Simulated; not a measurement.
**Cost against accuracy in the optics of SnSe2**

Settings are changed, step by step, from a base run on SnSe2.

Method: DFT, PBE, plane-wave PAW, default files, scalar-relativistic, independent-particle optical response without local fields.

## (1) The structure

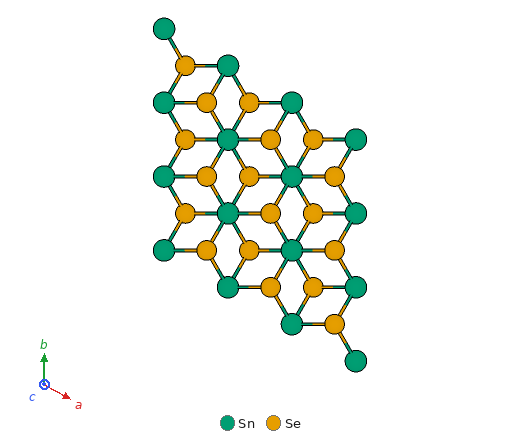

Start, viewed from above; tin teal, selenium orange. 3×3×1 cells are drawn. Some periodic images of atoms are drawn too.

The cell holds 3 atoms: 1 Sn and 2 Se. Cell: a = 3.811 Å, b = 3.811 Å, c = 29.911 Å, α = 90.0°, β = 90.0°, γ = 120.0°. It derives from SnSe2. One layer cut from layered SnSe2. Vacuum lies along c. The height across the vacuum is the one that the program set for its solve, not the one typed.

## (2) Relaxation

The structure was built or cut out here, so it is relaxed before any spectrum is computed.

This step: DFT, PBE, plane-wave PAW, default files, scalar-relativistic, relaxation.

File input.yaml:

```yaml
crystal:
  lattice:
    - [3.811, 0.0, 0.0]
    - [-1.9055, 3.30042281, 0.0]
    - [0.0, 0.0, 19.055728]
  atoms:
    - { symbol: Sn, position: [0.0, 0.0, 0.5] }
    - { symbol: Se, position: [0.33333333, 0.66666667, 0.41982127] }
    - { symbol: Se, position: [0.66666667, 0.33333333, 0.58017873] }
  periodic: [true, true, false]
kpoints:
  mp_grid: { grid: [8, 8, 1] }
scf:
  occupations: { method: fermi_dirac, width: 0.05 }
hamiltonian:
  xc: pbe
  pseudopotentials: { kind: paw }
output:
  forces: true
  stress: true
relax:
  f_tol: 0.02
  max_steps: 50
  cell: {}
```

Launch:

```bash
$ dft run input.yaml --threads 4 --pin off --max-ram 8192MiB --backend cpu --events-out ev --progress --plain --runs-dir out
```

Numbers of over 12 decimals in the logs are rounded to 6 here.

What it wrote:

```text
[...]
F+E_penalty+E_count = -16963.38420045 eV   max|allowed force component| = 1.297e-2 eV/Å   (the final SCF, on the basis selected at the relaxed cell)
  cell:  # Å, volume = 387.0753 Å³
    - [3.865571, 0.0, 0]
    - [-1.932785, 3.347682, 0]
    - [0, 0, 29.911456]
  atoms:
    - { symbol: Sn, position: [0, 0, 0.318536] }
    - { symbol: Se, position: [0.333333, 0.666667, 0.265135] }
    - { symbol: Se, position: [0.666667, 0.333333, 0.371937] }
[key lines of the parts left out:]
SCF converged after 7 iterations
Free energy (F): -16963.384200 eV
Fermi energy:    -5.623784 eV
P = ½ c Tr σ = 0.0425 N/m
```

Wall time 7.5 s (4 threads of Arm Neoverse V2, shared host); peak memory 0.65 GiB; 27 s of CPU time.

With the open boundary the program solves in a cell lengthened to 29.9 Å along the normal; volumes below are of that cell.

Relaxation path:

```
step  energy less that of the first step (eV)  largest force component (eV/Å)  volume (Å³)
   1                                   0.0000                          0.8660       376.22
   2                                   0.0436                          1.0063       380.31
   3                                  -0.0847                          0.0932       385.85
   4                                  -0.0859                          0.0126       387.08
  5*                                  -0.0863                          0.0130       387.08
```

Relaxation steps marked * repeat the geometry before them on a plane-wave basis chosen anew for their cell, so energy and pressure can jump there. Relaxation step 2 was tried and not accepted.

The run keeps the 12 symmetry operations that it works with, so distortions that break them were not tested.

```
cell as run  before  after  change
      a (Å)   3.811  3.866  +1.4 %
      b (Å)   3.811  3.866  +1.4 %
```

The atoms that moved most (Å, along periodic axes as changes of fractional coordinates times the final cell, across vacuum about the mean position):

```
atom     dx     dy      dz  length
 Se2  0.000  0.000  -0.069   0.069
 Se3  0.000  0.000   0.069   0.069
```

The relaxed structure:

```
Sn Se
1.0
     3.86557    0.00000    0.00000
    -1.93279    3.34768    0.00000
     0.00000    0.00000   29.91146
Sn Se
1 2
Direct
  0.00000 0.00000 0.31854
  0.33333 0.66667 0.26513
  0.66667 0.33333 0.37194
```

The relaxation ends with a largest force component of 0.013 eV/Å.

## (3) Spectrum

With the density converged, the vertical transitions are summed over the zone.

This step: DFT, PBE, plane-wave PAW, default files, scalar-relativistic, independent-particle optical response without local fields.

File input.yaml:

```yaml
crystal:
  lattice:
    - [3.865570654, 0.0, 0.0]
    - [-1.932785327, 3.3476823865, 0.0]
    - [0.0, 0.0, 18.19]
  atoms:
    - { symbol: Sn, position: [0.0, 0.0, 0.5] }
    - { symbol: Se, position: [0.3333333333, 0.6666666667, 0.4121880472] }
    - { symbol: Se, position: [0.6666666667, 0.3333333333, 0.5878119528] }
kpoints:
  mp_grid: { grid: [8, 8, 1] }
scf:
  occupations: { method: fixed }
hamiltonian:
  xc: pbe
  pseudopotentials: { kind: paw }
output:
  optics:
    e_range: [0, 20]
    de: 0.05
    sigma: 0.1
    nscf_kmesh: { grid: [15, 15, 1] }
    bands: { spectra_wanted_up_to: 20 }
```

What it wrote:

```text
[...]
Crystal: 3 atoms, lattice volume = 235.391 Å³
Basis set: ecut = 420 eV, 4621 PW (Γ)
Bands: 28, of which v1, the nominal top of the filled ones, is band 23 counted from 1 (22 counted from 0)
[...]
k-points: 10 of 64
[...]
SCF 1 converged in 9 iterations: F = -16963.384278 eV  dr2 = 7.44e-12
[...]
SCF converged after 9 iterations
Free energy (F): -16963.384278 eV
[...]
Fermi energy:    -1.433502 eV
[...]
(head of the table of spectra)
# eps_inf(xx yy zz) = 4.679928 4.679928 3.406254
# eps_inf_bands = all
# eps_inf_summed_bands(xx yy zz) = 4.659047 4.659047 3.385328
# eps_inf_completed(xx yy zz) = 4.679928 4.679928 3.406254
# k_sum = mesh_cells
# eps2_relative_error = 0.0005
# eps_inf_relative_error = 0.0039
# f_sum_n_eff(xx yy zz) = 21.034989 21.034989 20.986696 of n_electrons = 46.000000
# f_sum_n_eff_momentum_only(xx yy zz) = 17.109615 17.109615 17.022897
# n_bands = 96
# n_bands_set_by = photon_energy
# valid_up_to_ev = 26.398602
# evaluated_top_ev = 76.500000
# all_electron_strengths = true
# band_completion = completed
# lanczos_steps = 5
# wanted_up_to_ev = 20.000000
# change_inside_cells = 0.0003 (estimated)
```

Wall time 31 s (4 threads); peak memory 1.4 GiB; 2 min of CPU time.

This step gave:

```
static polarisability along x                         : 5.327 Å
onset (0.5 % absorbance, or the direct gap if higher) : 1.359 eV
strongest absorbance peak                             : 4.444 eV
peak absorbance                                       : 24.20 %
least direct gap on the mesh                          : 1.116 eV
bands summed                                          : 96
spectra valid up to                                   : 26.40 eV
program's estimate of the k-sum error in Im epsilon   : 0.05 %
electrons in the f-sum                                : 21.03
```

The absorbance of the free sheet, E ∥ x or y has structure finer than the step of the table below, so its rows give means over 1 eV, whole bins alone (the curve runs from 0 to 20 eV). Peaks (eV: height): 3.3: 21.6, 4.5: 24.2, 5.7: 17.1, 6.0: 17.2, 8.4: 13.1.

The absorbance of the free sheet, E ∥ x or y by photon energy; means over each step:

```
photon energy (eV)  absorbance of the free sheet, E ∥ x or y (%)
                 1                                         0.168
                 2                                          3.25
                 3                                          12.1
                 4                                          14.5
                 5                                          14.9
                 6                                          14.4
                 7                                          5.91
                 8                                          8.77
                 9                                          8.66
                10                                          4.84
                11                                          5.54
                12                                          4.28
                13                                          3.81
                14                                          2.91
                15                                          2.52
                16                                          1.65
                17                                          1.88
                18                                          1.47
                19                                          1.25
```

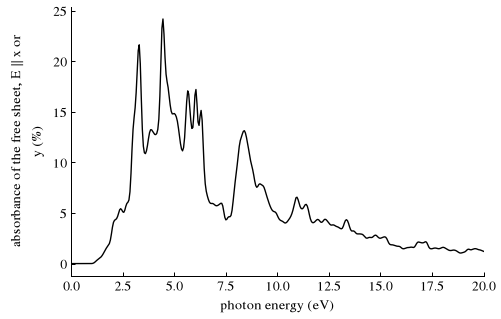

Absorbance of the free sheet, E ∥ x or y, plotted against photon energy.

## (4) Functional r2SCAN

r2SCAN is a meta-GGA; through the kinetic-energy density it tends to open gaps somewhat over a GGA.

This step: DFT, r2SCAN, plane-wave PAW, default files, scalar-relativistic, independent-particle optical response without local fields.

Edit input.yaml of step 3 so:

```diff
@@ -14,3 +14,3 @@
 hamiltonian:
-  xc: pbe
+  xc: r2scan
   pseudopotentials: { kind: paw }
```

What it wrote:

```text
[...]
Crystal: 3 atoms, lattice volume = 235.391 Å³
Basis set: ecut = 500 eV, 5917 PW (Γ), exchange–correlation on 120×120×540 points (64 copies of the dense FFT grid, shifted against one another)
Bands: 28, of which v1, the nominal top of the filled ones, is band 23 counted from 1 (22 counted from 0)
[...]
k-points: 10 of 64
[...]
SCF 1 converged in 9 iterations: F = -16996.102568 eV  dr2 = 9.74e-12
[...]
SCF converged after 9 iterations
Free energy (F): -16996.102568 eV
[...]
Fermi energy:    -1.750335 eV
[...]
(head of the table of spectra)
# eps_inf(xx yy zz) = 4.048602 4.048602 3.124031
# eps_inf_bands = all
# eps_inf_summed_bands(xx yy zz) = 4.027848 4.027848 3.103269
# eps_inf_completed(xx yy zz) = 4.048602 4.048602 3.124031
# k_sum = mesh_cells
# eps2_relative_error = 0.0005
# eps_inf_relative_error = 0.0040
# f_sum_n_eff(xx yy zz) = 21.873524 21.873524 21.811465 of n_electrons = 46.000000
# f_sum_n_eff_momentum_only(xx yy zz) = 16.169831 16.169831 16.089384
# n_bands = 95
# n_bands_set_by = photon_energy
# valid_up_to_ev = 27.150030
# evaluated_top_ev = 78.000000
# all_electron_strengths = true
# band_completion = completed
# lanczos_steps = 5
# wanted_up_to_ev = 20.000000
# change_inside_cells = 0.0003 (estimated)
```

It took 62 s on 4 threads; peak memory 1.6 GiB; 4 min of CPU time.

Numbers from this step:

```
static polarisability along x                         : 4.413 Å
onset (0.5 % absorbance, or the direct gap if higher) : 1.699 eV
strongest absorbance peak                             : 4.961 eV
peak absorbance                                       : 25.86 %
least direct gap on the mesh                          : 1.395 eV
bands summed                                          : 95
spectra valid up to                                   : 27.15 eV
electrons in the f-sum                                : 21.87
```

The absorbance of the free sheet has structure finer than the step of the table below, so its rows give means over 1 eV, whole bins alone (the curve runs from 0 to 20 eV). Peaks (eV: height): base run 3.3: 21.6, 4.5: 24.2, 5.7: 17.1, 6.0: 17.2, 8.4: 13.1; functional r2SCAN 3.6: 20.6, 5.0: 25.8, 6.2: 17.0, 6.5: 17.7, 8.8: 13.0.

The runs together. Table of absorbance of the free sheet by photon energy; means over each step:

```
photon energy (eV)  base run (%)  functional r2SCAN (%)
                 1         0.168                 0.0193
                 2          3.25                   1.45
                 3          12.1                   7.59
                 4          14.5                   13.4
                 5          14.9                   17.8
                 6          14.4                   13.7
                 7          5.91                   10.6
                 8          8.77                   5.32
                 9          8.66                   11.1
                10          4.84                   7.05
                11          5.54                   4.74
                12          4.28                   5.59
                13          3.81                   4.43
                14          2.91                   3.84
                15          2.52                   2.85
                16          1.65                   2.50
                17          1.88                   1.76
                18          1.47                   1.94
                19          1.25                   1.52
```

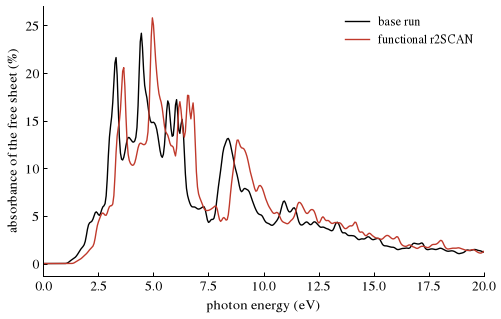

Absorbance of the free sheet against photon energy.

The static polarisability goes from 5.33 to 4.41 Å, the least direct gap goes from 1.12 to 1.39 eV, the onset goes from 1.36 to 1.70 eV and the strongest peak goes from 4.44 to 4.96 eV, at 2.0 times the base run's time.

## (5) Line width, 0.3 eV

Only the lines' width or shape changes, not the transitions.

This step: DFT, PBE, plane-wave PAW, default files, scalar-relativistic, independent-particle optical response without local fields.

Edit input.yaml of step 4 so:

```diff
@@ -14,3 +14,3 @@
 hamiltonian:
-  xc: r2scan
+  xc: pbe
   pseudopotentials: { kind: paw }
@@ -20,3 +20,3 @@
     de: 0.05
-    sigma: 0.1
+    sigma: 0.3
     nscf_kmesh: { grid: [15, 15, 1] }
```

What it wrote:

```text
[...]
Crystal: 3 atoms, lattice volume = 235.391 Å³
Basis set: ecut = 420 eV, 4621 PW (Γ)
Bands: 28, of which v1, the nominal top of the filled ones, is band 23 counted from 1 (22 counted from 0)
[...]
k-points: 10 of 64
[...]
SCF 1 converged in 9 iterations: F = -16963.384278 eV  dr2 = 7.44e-12
[...]
SCF converged after 9 iterations
Free energy (F): -16963.384278 eV
[...]
Fermi energy:    -1.433502 eV
[...]
(head of the table of spectra)
# eps_inf(xx yy zz) = 4.694828 4.694828 3.410699
# eps_inf_bands = all
# eps_inf_summed_bands(xx yy zz) = 4.675019 4.675019 3.390878
# eps_inf_completed(xx yy zz) = 4.694828 4.694828 3.410699
# k_sum = mesh_cells
# eps2_relative_error = 0.0006
# eps_inf_relative_error = 0.0038
# f_sum_n_eff(xx yy zz) = 21.427939 21.427939 21.417749 of n_electrons = 46.000000
# f_sum_n_eff_momentum_only(xx yy zz) = 17.211829 17.211829 17.130052
# n_bands = 100
# n_bands_set_by = photon_energy
# valid_up_to_ev = 27.045535
# evaluated_top_ev = 78.200000
# all_electron_strengths = true
# band_completion = completed
# lanczos_steps = 5
# wanted_up_to_ev = 20.000000
# change_inside_cells = 0.0003 (estimated)
```

The job ended after 27 s (4 threads; peak memory 1.4 GiB).

Numbers from this step:

| Quantity | Value |
| --- | --- |
| static polarisability along x | 5.348 Å |
| onset (0.5 % absorbance, or the direct gap if higher) | 1.340 eV |
| strongest absorbance peak | 4.511 eV |
| peak absorbance | 19.19 % |
| least direct gap on the mesh | 1.116 eV |
| bands summed | 100 |
| spectra valid up to | 27.05 eV |
| program's estimate of the k-sum error in Im epsilon | 0.06 % |
| electrons in the f-sum | 21.43 |

The absorbance of the free sheet has structure finer than the step of the table below, so its rows give means over 2 eV, whole bins alone (the curve runs from 0 to 20 eV). Peaks (eV: height): base run 3.3: 21.6, 4.5: 24.2, 5.7: 17.1, 6.0: 17.2, 8.4: 13.1; line width, 0.3 eV 3.3: 16.5, 4.5: 19.2, 8.4: 12.0.

The runs together. Absorbance of the free sheet against photon energy; means over each step:

```
photon energy (eV)  base run (%)  line width, 0.3 eV (%)
                 2          3.48                    3.72
                 4          15.8                    15.6
                 6          12.0                    12.1
                 8          8.22                    8.22
                10          5.65                    5.69
                12          4.50                    4.52
                14          3.08                    3.09
                16          1.90                    1.90
                18          1.49                    1.50
```

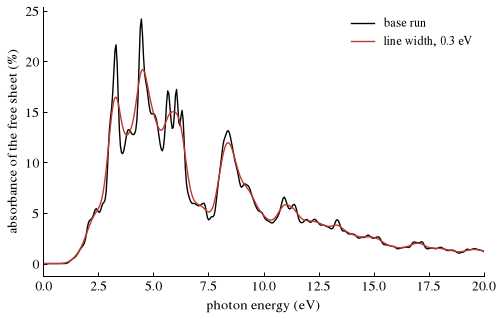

Absorbance of the free sheet, plotted against photon energy.

The static polarisability goes from 5.33 to 5.35 Å, the least direct gap stays at 1.12 eV, the onset goes from 1.36 to 1.34 eV and the strongest peak goes from 4.44 to 4.51 eV, at about the same cost.

## (6) Runs side by side

Times are for 4 threads of Arm Neoverse V2, shared host. Results by setting:

```
no.                 run  static polarisability along x (Å)  onset (0.5 % absorbance, or the direct gap if higher) (eV)  least direct gap on the mesh (eV)  strongest absorbance peak (eV)  time  memory (GiB)
  1            spectrum                              5.327                                                       1.359                              1.116                           4.444  31 s           1.4
  2   functional r2SCAN                              4.413                                                       1.699                              1.395                           4.961  62 s           1.6
  3  line width, 0.3 eV                              5.348                                                       1.340                              1.116                           4.511  27 s           1.4
```

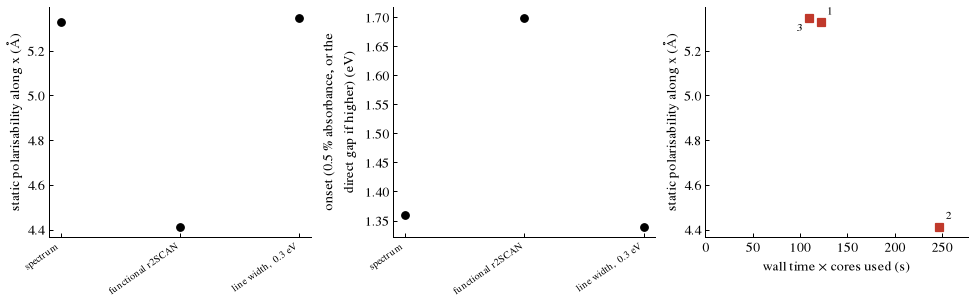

The series as plots; the last panel sets the first result against cost, with the runs numbered as in the table.

## (7) Results

```yaml
static_polarisability_along_x: 5.33 Å
onset_0p5_absorbance_or_the_direct_gap_if_higher: 1.36 eV
strongest_absorbance_peak: 4.44 eV
peak_absorbance: 24.2 %
```

**Reading.** The static polarisability moves most in “functional r2SCAN” (-17 %). It changes by under 1 % in “line width, 0.3 eV”. In the base run the highest peak of the absorbance is 24.2 % of normally incident light, at 4.44 eV (E ∥ x, up to 20 eV). Across the runs of step 6 the static polarisability along x runs from 4.41 Å (functional r2SCAN) to 5.35 Å (line width, 0.3 eV), while the wall time spans a factor of 2.3. Excitons and phonon-assisted transitions are missing, and so are local fields; PBE gaps are as a rule too small, which pulls the onset down and the polarisability up. In the base run ε includes the program's bounded estimate of what the bands above those summed add. Spin-orbit coupling is left out although heavy atoms are present. In the base run the cell is 18.2 Å high, and the in-plane polarisability is (ε − 1) times that height over 4π; a run in another cell uses its own height.

[Logs are printed without paths, hosts, clocks, repeated set-up lines and the standing remarks that a program may print on its own settings, such as how far it seeks lower states.]

[Hosts, paths, dates, database ids (printed as entryN), source tags and the programs' standing remarks are cut or masked in the printed files.]
